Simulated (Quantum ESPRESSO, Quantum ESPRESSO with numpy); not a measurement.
# ZnS: band edges, effective masses and transport

How do electrons and holes move in ZnS? Find the band edges, their curvature and the transport coefficients against doping.

Method: DFT PBEsol, scalar-relativistic, plane waves, GBRV ultrasoft pseudopotentials, in Quantum ESPRESSO 7.5.

**What experiment says.**

“Electronic, vibrational, and thermodynamic properties of ZnS (zincblende and rocksalt structure)” (2009, arxiv:0911.5022) quotes from earlier work for ZnS, zincblende (literature value, sample not described, 19 K): band gap (direct gap E0 at Gamma) 3.85 eV [literature value at 19 K; includes electron-phonon renormalization, which the paper puts …].

This is a report of a sequence of runs, with most program output left out.

**1. Starting point**

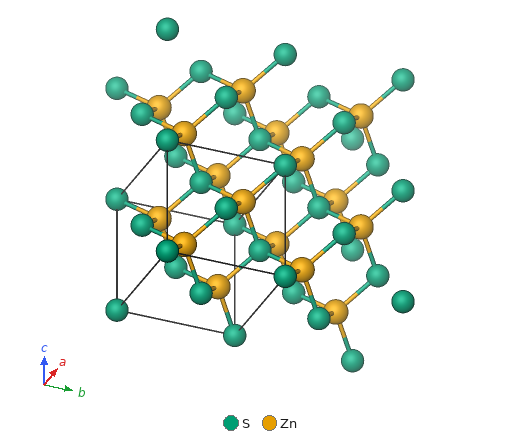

The cell as given, from a free direction (sulfur teal, zinc orange). 1×2×2 cells are drawn. This picture shows the conventional cell, with its axes. Bonds to atoms that aren't drawn are left out. Some periodic images of atoms are drawn too.

**2. A first look on a coarse mesh**

A coarse mesh with broad smearing shows cheaply whether there is a gap and how far the cell is from rest. The later settings follow from it.

probe.in reads:

```
 &control
    calculation='scf',
    prefix='x',
    outdir='./tmp',
    pseudo_dir='./pseudo',
    tprnfor=.true.,
    tstress=.true.,
    verbosity='high',
 /
 &system
    ibrav=0,
    nat=2,
    ntyp=2,
    ecutwfc=45.0,
    ecutrho=270.0,
    occupations='smearing',
    smearing='gaussian',
    degauss=0.01,
 /
 &electrons
    conv_thr=1.0d-07,
    mixing_beta=0.7,
    electron_maxstep=100,
 /
ATOMIC_SPECIES
 S      32.0600  S.upf
 Zn     65.3800  Zn.upf
CELL_PARAMETERS angstrom
     0.000000000    2.705000000    2.705000000
     2.705000000    0.000000000    2.705000000
     2.705000000    2.705000000    0.000000000
ATOMIC_POSITIONS crystal
 S      0.000000000   0.000000000   0.000000000
 Zn     0.250000000   0.250000000   0.250000000
K_POINTS automatic
 6 6 6 0 0 0
```

Command:

```sh
> OMP_NUM_THREADS=1 mpirun -n 4 pw.x -nk 4 -in probe.in > probe.out
```

It took 2.7 s on 4 MPI ranks of Arm Neoverse V1, shared host; peak memory 0.08 GiB; 10 s of CPU time.

This step gave:

```
free energy                  : -6603.8073 eV
energy per atom              : -3301.9036 eV
volume per atom              : 19.79 Å³
pressure                     : -2.709 GPa
gap on the ground-state mesh : 1.952 eV
```

The cell starts stretched (-2.7 GPa), and the mesh shows a gap of 1.95 eV.

**3. Relaxing the structure**

Band edges move by tens of meV for each per cent of volume, so cell and ions are relaxed before anything is read from the bands.

relax.in reads:

```
 &control
    calculation='vc-relax',
    prefix='x',
    outdir='./tmp',
    pseudo_dir='./pseudo',
    tprnfor=.true.,
    tstress=.true.,
    forc_conv_thr=2.0d-05,
    etot_conv_thr=1.0d-07,
    nstep=40,
 /
 &system
    ibrav=0,
    nat=2,
    ntyp=2,
    ecutwfc=45.0,
    ecutrho=270.0,
    occupations='fixed',
    nbnd=15,
 /
 &electrons
    conv_thr=1.0d-11,
    mixing_beta=0.7,
    electron_maxstep=100,
 /
 &ions
 /
 &cell
    press_conv_thr=0.1,
 /
ATOMIC_SPECIES
 S      32.0600  S.upf
 Zn     65.3800  Zn.upf
CELL_PARAMETERS angstrom
     0.000000000    2.705000000    2.705000000
     2.705000000    0.000000000    2.705000000
     2.705000000    2.705000000    0.000000000
ATOMIC_POSITIONS crystal
 S      0.000000000   0.000000000   0.000000000
 Zn     0.250000000   0.250000000   0.250000000
K_POINTS automatic
 8 8 8 0 0 0
```

Command:

```sh
> OMP_NUM_THREADS=1 mpirun -n 4 pw.x -nk 4 -in relax.in > relax.out
```

Elapsed: 18 s, on 4 MPI ranks; peak memory 0.08 GiB; 74 s of CPU time.

The steps of the relaxation:

| step | energy less that of the first step (eV) | largest force (eV/Å) | volume (Å³) |
| --- | --- | --- | --- |
| 1 | 0.0000 | 0.0000 | 39.59 |
| 2 | -0.0060 | 0.0000 | 39.10 |
| 3 | -0.0100 | 0.0000 | 38.38 |
| 4 | -0.0100 | 0.0000 | 38.30 |
| 5 | -0.0100 | 0.0000 | 38.30 |
| 6 | -0.0071 | 0.0000 | 38.30 |

| conventional cell, symmetrised | before | after | change |
| --- | --- | --- | --- |
| a (Å) | 5.410 | 5.351 | -1.1 % |
| b (Å) | 5.410 | 5.351 | -1.1 % |
| c (Å) | 5.410 | 5.351 | -1.1 % |
| volume (Å³/atom) | 19.79 | 19.15 | -3.3 % |

The relaxed structure:

```xyz
2
Lattice="0.0000 2.6753 2.6753 2.6753 0.0000 2.6753 2.6753 2.6753 0.0000" Properties=species:S:1:pos:R:3 pbc="T T T"
S     0.0000    0.0000    0.0000
Zn    1.3377    1.3377    1.3377
```

Numbers from this step:

```yaml
free_energy: -6603.8176 eV
energy_per_atom: -3301.9088 eV
volume_per_atom: 19.15 Å³
pressure: 0.05000 GPa
gap_on_the_ground_state_mesh: 2.095 eV
```

The cell shrank by 3.3 % in volume.

**4. Ground state**

The self-consistent density of the unstrained cell, on which its band runs build.

scf.in reads:

```
 &control
    calculation='scf',
    prefix='x',
    outdir='./tmp',
    pseudo_dir='./pseudo',
    tprnfor=.true.,
    tstress=.true.,
 /
 &system
    ibrav=0,
    nat=2,
    ntyp=2,
    ecutwfc=45.0,
    ecutrho=270.0,
    occupations='fixed',
    nbnd=15,
 /
 &electrons
    conv_thr=1.0d-12,
    mixing_beta=0.7,
    electron_maxstep=100,
 /
ATOMIC_SPECIES
 S      32.0600  S.upf
 Zn     65.3800  Zn.upf
CELL_PARAMETERS angstrom
     0.000000000    2.675341772    2.675341772
     2.675341772    0.000000000    2.675341772
     2.675341772    2.675341772    0.000000000
ATOMIC_POSITIONS crystal
 S      0.000000000   0.000000000   0.000000000
 Zn     0.250000000   0.250000000   0.250000000
K_POINTS automatic
 8 8 8 0 0 0
```

Command:

```sh
> OMP_NUM_THREADS=1 mpirun -n 4 pw.x -nk 4 -in scf.in > scf.out
```

Run time: 5 s. Hardware: 4 MPI ranks; peak memory 0.08 GiB; 20 s of CPU time.

At this level the gap is 2.10 eV on the k-mesh of the self-consistent run, which can miss the band edges.

**5. Bands over the whole zone**

Transport needs the bands over the whole zone. They are solved at fixed density on 18×18×18 points, with empty bands.

nscf.in reads:

```
 &control
  verbosity = 'high'
    calculation='nscf',
    prefix='x',
    outdir='./tmp',
    pseudo_dir='./pseudo',
 /
 &system
  nbnd = 21
    ibrav=0,
    nat=2,
    ntyp=2,
    ecutwfc=45.0,
    ecutrho=270.0,
    occupations='fixed',
 /
 &electrons
  diago_full_acc = .true.
  diago_thr_init = 1.0d-9
    conv_thr=1.0d-12,
    mixing_beta=0.7,
    electron_maxstep=100,
 /
ATOMIC_SPECIES
 S      32.0600  S.upf
 Zn     65.3800  Zn.upf
CELL_PARAMETERS angstrom
     0.000000000    2.675341772    2.675341772
     2.675341772    0.000000000    2.675341772
     2.675341772    2.675341772    0.000000000
ATOMIC_POSITIONS crystal
 S      0.000000000   0.000000000   0.000000000
 Zn     0.250000000   0.250000000   0.250000000
K_POINTS automatic
 18 18 18 0 0 0
```

Command:

```sh
> OMP_NUM_THREADS=1 mpirun -n 4 pw.x -nk 4 -in nscf.in > nscf.out
```

Elapsed: 12 s, on 4 MPI ranks; peak memory 0.08 GiB; 47 s of CPU time.

Numbers from this step:

| Item | Value |
| --- | --- |
| gap on the band mesh | 2.095 eV |

**6. Bands along a path**

The levels are followed along a path through the zone.

A path through the symmetry points, for the eye.

bands.in, as its differences from nscf.in of step 5:

```diff
@@ -2,3 +2,3 @@
   verbosity = 'high'
-    calculation='nscf',
+    calculation='bands',
     prefix='x',
@@ -33,3 +33,12 @@
  Zn     0.250000000   0.250000000   0.250000000
-K_POINTS automatic
- 18 18 18 0 0 0
+K_POINTS crystal
+ 50
+   0.000000000  0.000000000  0.000000000 1
+  -0.062500000 -0.062500000  0.000000000 1
+  -0.125000000 -0.125000000  0.000000000 1
+  -0.187500000 -0.187500000  0.000000000 1
+  -0.250000000 -0.250000000  0.000000000 1
+  -0.312500000 -0.312500000  0.000000000 1
+  -0.375000000 -0.375000000  0.000000000 1
+  -0.437500000 -0.437500000  0.000000000 1
+      [... 42 more points cut here ...]
```

Command:

```sh
> OMP_NUM_THREADS=1 mpirun -n 4 pw.x -nk 4 -in bands.in > bands.out
```

The job ended after 3.8 s (4 MPI ranks; peak memory 0.08 GiB).

Electronic bands along the path, in eV, zero at the Fermi or highest occupied level of the dense run; v1 is the highest filled band, c1 the lowest empty one:

| point | v3 | v2 | v1 | c1 | c2 | c3 | c4 |
| --- | --- | --- | --- | --- | --- | --- | --- |
| Γ | 0.00 | 0.00 | 0.00 | 2.10 | 6.25 | 6.25 | 6.25 |
| X | -4.72 | -2.36 | -2.36 | 3.17 | 3.95 | 11.01 | 12.04 |
| U | -4.82 | -3.31 | -1.92 | 3.95 | 5.92 | 9.29 | 9.72 |
| jump to K | -4.82 | -3.31 | -1.92 | 3.95 | 5.92 | 9.29 | 9.72 |
| Γ | 0.00 | 0.00 | 0.00 | 2.10 | 6.25 | 6.25 | 6.25 |
| L | -5.56 | -0.92 | -0.92 | 3.24 | 6.78 | 6.78 | 8.79 |
| W | -4.78 | -2.95 | -2.88 | 5.55 | 6.10 | 7.79 | 8.02 |
| X | -4.72 | -2.36 | -2.36 | 3.17 | 3.95 | 11.01 | 12.04 |

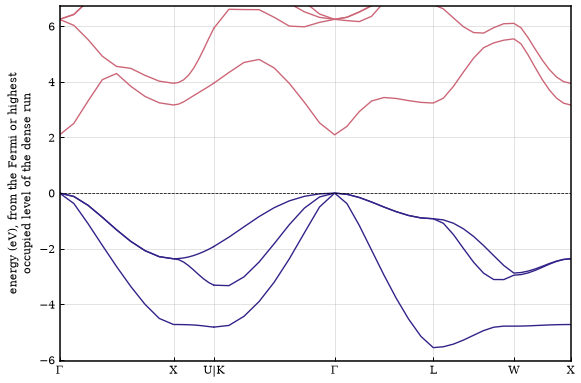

Electronic bands along the path; lines of filled and empty bands in two colours.

On this path the gap is direct, 2.10 eV, with the valence top at Γ and the conduction bottom at Γ.

**7. Curvature at the band edges**

The curvature is taken from levels at small steps around each extremum, in 13 directions and at two step lengths.

Edit bands.in of step 6 so:

```diff
@@ -34,11 +34,11 @@
 K_POINTS crystal
- 50
+ 106
    0.000000000  0.000000000  0.000000000 1
-  -0.062500000 -0.062500000  0.000000000 1
-  -0.125000000 -0.125000000  0.000000000 1
-  -0.187500000 -0.187500000  0.000000000 1
-  -0.250000000 -0.250000000  0.000000000 1
-  -0.312500000 -0.312500000  0.000000000 1
-  -0.375000000 -0.375000000  0.000000000 1
-  -0.437500000 -0.437500000  0.000000000 1
-      [... 42 more points cut here ...]
+   0.000000000  0.003406351  0.003406351 1
+   0.003406351  0.000000000  0.003406351 1
+   0.003406351  0.003406351  0.000000000 1
+   0.002408654  0.002408654  0.004817308 1
+  -0.002408654  0.002408654  0.000000000 1
+   0.002408654  0.004817308  0.002408654 1
+  -0.002408654  0.000000000  0.002408654 1
+      [... 98 more points cut here ...]
```

Run time: 6.9 s. Hardware: 4 MPI ranks; peak memory 0.08 GiB.

This step gave:

```yaml
gap: 2.095 eV
least_direct_gap_at_the_extrema: 2.095 eV
```

Principal masses from central differences at 0.008 and 0.03 1/Å; none where several bands meet, where no mass tensor could be fitted or where the gap at the point is too small for a parabola; 0.04 and 0.08 1/Å away from Γ, extrapolated to zero step, since the plane-wave count jumps with k. Band extrema:

| band | point | k1 | k2 | k3 | valleys in the zone | degeneracy | E - E_VBM (eV) | direct gap there (eV) | m1 (m_e) | m2 (m_e) | m3 (m_e) | DOS mass of one valley (m_e) | conductivity mass (m_e) | non-parabolicity (1/eV) |
| --- | --- | --- | --- | --- | --- | --- | --- | --- | --- | --- | --- | --- | --- | --- |
| conduction | Γ | 0 | 0 | 0 | 1 | 1 | 2.095 | 2.095 | 0.167 | 0.167 | 0.167 | 0.167 | 0.167 | - |
| valence | Γ | 0 | 0 | 0 | 1 | 3 | 0 | 2.095 | - | - | - | - | - | - |

Cartesian directions of the cell. Directional masses, by row:

| band | point | branch from the edge | offset from the edge (eV) | m along 100 (m_e) | m along 010 (m_e) | m along 001 (m_e) | m along 110 (m_e) | m along 101 (m_e) | m along 011 (m_e) | m along 111 (m_e) |
| --- | --- | --- | --- | --- | --- | --- | --- | --- | --- | --- |
| conduction | Γ | 1 | 0 | 0.167 | 0.167 | 0.167 | 0.167 | 0.167 | 0.167 | 0.167 |
| valence | Γ | 1 | 0 | 0.658 | 0.658 | 0.658 | 3.41 | 3.41 | 3.41 | 1.42 |
| valence | Γ | 2 | 0 | 0.658 | 0.658 | 0.658 | 0.657 | 0.657 | 0.657 | 1.42 |
| valence | Γ | 3 | 0 | 0.182 | 0.182 | 0.182 | 0.149 | 0.149 | 0.149 | 0.14 |

Band alignment, in eV, zero at the valence-band maximum:

|  | energy (eV) |
| --- | --- |
| conduction Γ | 2.10 |
| valence Γ | 0.00 |
| valence Γ | 0.00 |
| valence Γ | 0.00 |

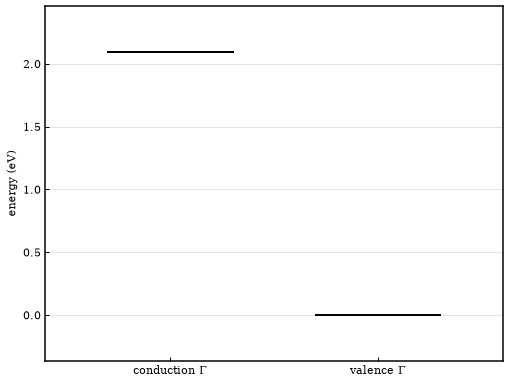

Band alignment.

The refined gap is 2.095 eV, within a few meV of the value on the ground-state mesh. The valence top is threefold here, which spin–orbit coupling would split.

**8. Boltzmann transport at constant relaxation time**

Boltzmann transport with one relaxation time: doping only moves the chemical potential, and τ drops out of the Seebeck and Hall coefficients.

This step: DFT PBEsol, scalar-relativistic, plane waves, GBRV ultrasoft pseudopotentials (Quantum ESPRESSO with numpy post-processing).

Numbers from this step:

| Property | Result |
| --- | --- |
| hole density-of-states mass at 300 K | 2 m_e, all valleys |
| electron density-of-states mass at 300 K | 0.173 m_e, all valleys; rough where light |
| gap used | 2.095 eV |

Rigid bands, constant relaxation time; rows that the mesh does not resolve are left out; x, y and z agree. Transport, by row, the first 40 of 44 rows:

| T (K) | doping (cm^-3, + holes) | mu - E_VBM (eV) | S x (uV/K) | sigma/tau x (1/(Ω m s)) | kappa_e/tau x (W/(m K s)) | S² sigma/tau x (W/(m K² s)) | R_H, B along z (cm³/C) | Lorenz number (1e-8 V²/K²) | conductivity mass (m_e) | minority/majority carriers | mean S with tau ~ 1/DOS (uV/K) |
| --- | --- | --- | --- | --- | --- | --- | --- | --- | --- | --- | --- |
| 300 | -1.00e21 | 3.213 | -24.6 | 5.88e19 | 4.76e14 | 3.55e10 | -0.0054 | 2.7 | 0.48 | 7.50e-56 | 43.4 |
| 300 | -3.00e20 | 2.77 | -15.1 | 2.60e19 | 1.89e14 | 5.91e9 | -0.0203 | 2.43 | 0.325 | 6.90e-48 | -0.1 |
| 300 | -1.00e20 | 2.474 | -27.5 | 1.13e19 | 8.14e13 | 8.56e9 | -0.0622 | 2.4 | 0.249 | 2.00e-42 | -13.3 |
| 300 | -3.00e19 | 2.28 | -55.1 | 4.10e18 | 2.81e13 | 1.24e10 | -0.207 | 2.29 | 0.206 | 1.20e-38 | -28.4 |
| 300 | -1.00e18 | 2.085 | -270.1 | 1.56e17 | 8.76e11 | 1.14e10 | -6.24 | 1.87 | 0.181 | 6.80e-34 | -222.9 |
| 300 | -1.00e17 | 2.021 | -464.7 | 1.57e16 | 8.62e10 | 3.38e9 | -62.5 | 1.83 | 0.18 | 8.00e-32 | -413.8 |
| 300 | 1.00e17 | 0.1697 | 799.6 | 3.84e15 | 2.14e10 | 2.46e9 | 66 | 1.86 | 0.734 | 8.10e-32 | 742.5 |
| 300 | 1.00e18 | 0.11 | 601.3 | 3.84e16 | 2.14e11 | 1.39e10 | 6.6 | 1.86 | 0.734 | 8.10e-34 | 544.4 |
| 300 | 3.00e18 | 0.0814 | 506.8 | 1.15e17 | 6.43e11 | 2.96e10 | 2.2 | 1.86 | 0.733 | 8.90e-35 | 450.3 |
| 300 | 1.00e19 | 0.0495 | 403.8 | 3.85e17 | 2.15e12 | 6.28e10 | 0.656 | 1.86 | 0.732 | 7.80e-36 | 348.5 |
| 300 | 3.00e19 | 0.0188 | 311 | 1.16e18 | 6.46e12 | 1.12e11 | 0.216 | 1.86 | 0.729 | 7.90e-37 | 259.3 |
| 300 | 1.00e20 | -0.0198 | 212.7 | 3.91e18 | 2.19e13 | 1.77e11 | 0.0627 | 1.86 | 0.72 | 5.40e-38 | 171.3 |
| 300 | 3.00e20 | -0.0681 | 129 | 1.19e19 | 7.00e13 | 1.98e11 | 0.0198 | 1.96 | 0.711 | 2.70e-39 | 101.1 |
| 300 | 1.00e21 | -0.1638 | 61.5 | 3.81e19 | 2.60e14 | 1.44e11 | 0.00566 | 2.28 | 0.74 | 2.00e-41 | 39.2 |
| 600 | -3.00e20 | 2.764 | -31.5 | 2.57e19 | 3.71e14 | 2.56e10 | -0.0204 | 2.4 | 0.329 | 4.40e-24 | -3.7 |
| 600 | -1.00e20 | 2.465 | -55.3 | 1.11e19 | 1.54e14 | 3.40e10 | -0.0625 | 2.31 | 0.254 | 4.30e-21 | -22.6 |
| 600 | -3.00e19 | 2.266 | -105.4 | 3.94e18 | 4.98e13 | 4.38e10 | -0.209 | 2.11 | 0.214 | 6.70e-19 | -61.2 |
| 600 | -1.00e19 | 2.157 | -175.8 | 1.41e18 | 1.65e13 | 4.35e10 | -0.627 | 1.95 | 0.2 | 1.70e-17 | -126.4 |
| 600 | -3.00e18 | 2.074 | -269 | 4.34e17 | 4.86e12 | 3.14e10 | -2.09 | 1.86 | 0.195 | 2.80e-16 | -216.9 |
| 600 | -1.00e18 | 2.011 | -360.5 | 1.46e17 | 1.61e12 | 1.90e10 | -6.27 | 1.83 | 0.193 | 2.80e-15 | -307.1 |
| 600 | -1.00e17 | 1.889 | -557.4 | 1.46e16 | 1.60e11 | 4.55e9 | -62.7 | 1.82 | 0.192 | 3.00e-13 | -503.4 |
| 600 | 1.00e17 | 0.3976 | 883.2 | 3.86e15 | 4.09e10 | 3.01e9 | 59.9 | 1.77 | 0.729 | 3.00e-13 | 838.2 |
| 600 | 1.00e18 | 0.2785 | 684.8 | 3.86e16 | 4.09e11 | 1.81e10 | 5.99 | 1.77 | 0.729 | 3.00e-15 | 639.8 |
| 600 | 3.00e18 | 0.2215 | 590.2 | 1.16e17 | 1.23e12 | 4.04e10 | 1.99 | 1.77 | 0.729 | 3.30e-16 | 545.3 |
| 600 | 1.00e19 | 0.1587 | 486.6 | 3.86e17 | 4.10e12 | 9.15e10 | 0.598 | 1.77 | 0.729 | 2.90e-17 | 442 |
| 600 | 3.00e19 | 0.1004 | 392.4 | 1.16e18 | 1.24e13 | 1.79e11 | 0.199 | 1.78 | 0.729 | 3.20e-18 | 348.5 |
| 600 | 1.00e20 | 0.0329 | 290.4 | 3.86e18 | 4.17e13 | 3.26e11 | 0.0591 | 1.8 | 0.729 | 2.60e-19 | 248.6 |
| 600 | 3.00e20 | -0.0388 | 200.6 | 1.16e19 | 1.30e14 | 4.65e11 | 0.0193 | 1.87 | 0.732 | 2.10e-20 | 162.5 |
| 600 | 1.00e21 | -0.1508 | 115.1 | 3.74e19 | 4.67e14 | 4.95e11 | 0.00556 | 2.08 | 0.753 | 7.40e-22 | 81.5 |
| 900 | -3.00e20 | 2.752 | -49.1 | 2.54e19 | 5.60e14 | 6.11e10 | -0.0205 | 2.45 | 0.334 | 5.40e-16 | -6.4 |
| 900 | -1.00e20 | 2.45 | -82 | 1.08e19 | 2.15e14 | 7.27e10 | -0.0629 | 2.21 | 0.261 | 7.90e-14 | -36.1 |
| 900 | -3.00e19 | 2.241 | -146.5 | 3.76e18 | 6.78e13 | 8.07e10 | -0.211 | 2 | 0.225 | 3.90e-12 | -93.1 |
| 900 | -1.00e19 | 2.114 | -225.7 | 1.33e18 | 2.25e13 | 6.76e10 | -0.632 | 1.89 | 0.212 | 6.00e-11 | -169.1 |
| 900 | -3.00e18 | 2.005 | -323.2 | 4.07e17 | 6.72e12 | 4.25e10 | -2.11 | 1.84 | 0.208 | 8.20e-10 | -265.3 |
| 900 | -1.00e18 | 1.915 | -416.1 | 1.36e17 | 2.24e12 | 2.36e10 | -6.32 | 1.82 | 0.206 | 7.90e-9 | -357.7 |
| 900 | -1.00e17 | 1.734 | -613.6 | 1.37e16 | 2.23e11 | 5.15e9 | -63.2 | 1.81 | 0.206 | 8.10e-7 | -555.1 |
| 900 | 1.00e17 | 0.6463 | 933.9 | 3.78e15 | 6.10e10 | 3.29e9 | 57.3 | 1.8 | 0.746 | 8.10e-7 | 887.7 |
| 900 | 1.00e18 | 0.4676 | 735.5 | 3.78e16 | 6.10e11 | 2.04e10 | 5.73 | 1.79 | 0.746 | 8.10e-9 | 689.6 |
| 900 | 3.00e18 | 0.3823 | 640.8 | 1.13e17 | 1.83e12 | 4.65e10 | 1.91 | 1.79 | 0.746 | 9.00e-10 | 595 |
| 900 | 1.00e19 | 0.2885 | 537.2 | 3.78e17 | 6.10e12 | 1.09e11 | 0.573 | 1.8 | 0.746 | 8.00e-11 | 491.4 |

Mean of the diagonal. Table of Seebeck coefficient by p-type doping:

| p-type doping (cm^-3) | 300 K (μV/K) | 600 K (μV/K) | 900 K (μV/K) |
| --- | --- | --- | --- |
| 1.0e17 | 800 | 883 | 934 |
| 1.0e18 | 601 | 685 | 736 |
| 3.0e18 | 507 | 590 | 641 |
| 1.0e19 | 404 | 487 | 537 |
| 3.0e19 | 311 | 392 | 443 |
| 1.0e20 | 213 | 290 | 340 |
| 3.0e20 | 129 | 201 | 249 |
| 1.0e21 | 61.5 | 115 | 156 |

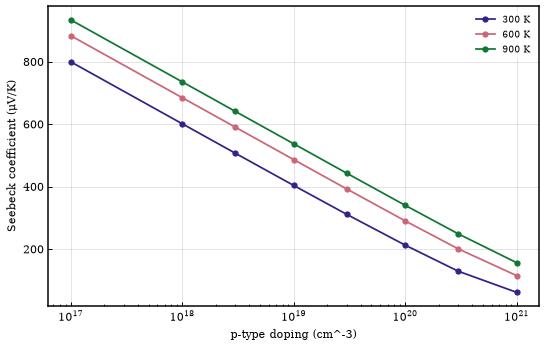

Seebeck coefficient, plotted against p-type doping.

The density of states by energy, zero at the valence-band maximum; read off at these points:

| energy (eV) | density of states (states/eV/cell) |
| --- | --- |
| -1.50 | 1.78 |
| -1.00 | 1.58 |
| -0.50 | 0.731 |
| 0.00 | 0.022 |
| 0.50 | 0 |
| 1.00 | 0 |
| 1.50 | 0 |
| 2.00 | 0 |
| 2.50 | 0.018 |
| 3.00 | 0.046 |
| 3.50 | 0.62 |
| 3.56 | 0.724 |

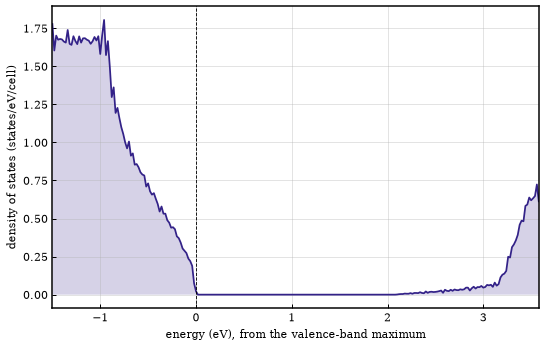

Density of states, plotted against energy.

Settings: bands on 18×18×18 points, 1247 star functions (5 a point), sums on 108×108×108; no shift of the gap.

The thermal density-of-states mass of electrons, 0.17 mₑ, agrees with 0.17 mₑ from the curvature and the valley count.

**9. Outcome**

* gap: 2.095 eV, direct
* valence-band maximum: Γ
* conduction-band minimum: Γ
* electron masses (mₑ): 0.167, 0.167, 0.167
* hole masses along [100], from the top branch down (mₑ): 0.658, 0.658, 0.182
* hole masses along [111], from the top branch down (mₑ): 1.42, 1.42, 0.14
* Seebeck coefficient at 300 K, p-type 1e19 cm⁻³ (x, y, z): 404, 404, 404 µV/K

**Reading.** ZnS has a direct gap of 2.10 eV at this level, from Γ to Γ, with conductivity masses of 0.17 mₑ (from the curvature) for electrons and 0.73 mₑ (thermal average) for holes. The conduction valley is nearly isotropic. The valence top is 3-fold degenerate, so holes have several branches whose masses depend on direction. At 1e20 cm⁻³ and 300 K the power factor over τ is larger for holes, by a factor of 21; equal relaxation times are assumed, which favours heavy bands. In a two-band k·p picture mₑ/m* = 1 + E_P/E_g, which gives a Kane energy of 10 eV: the mass scales with the gap, so a level that opens the gap makes the electrons heavier. Between 1e17 and 1e18 cm⁻³ the Seebeck coefficient of holes falls by 198 µV/K, the (k/e) ln 10 = 198 µV/K a decade of a non-degenerate gas. Semilocal functionals usually give gaps that are too small, and light masses that are too light along with them. Without spin–orbit coupling the valence top is threefold; the coupling would split off one band and change the heavy-hole masses.

Computed beside measured:

| quantity | measured | PBEsol GBRV ultrasoft, Quantum ESPRESSO |
| --- | --- | --- |
| band gap (direct gap) (eV) | 3.85 | 2.10 (-1.75 eV) |

Measured values from arxiv:0911.5022 (2009).

**Verdict.** The band gap is off by -1.75 eV: a clear miss. Local and semilocal functionals usually give gaps below the measured ones. Zero-point and thermal motion shift the measured gap.

[Launcher and loader lines and one remark on files are left out of these logs.]

[Logs are printed without paths, hosts, clocks, repeated set-up lines and the standing remarks that a program may print on its own settings, such as how far it seeks lower states.]

[Hosts, paths, dates, database ids (printed as entryN), source tags and the programs' standing remarks are cut or masked in the printed files.]
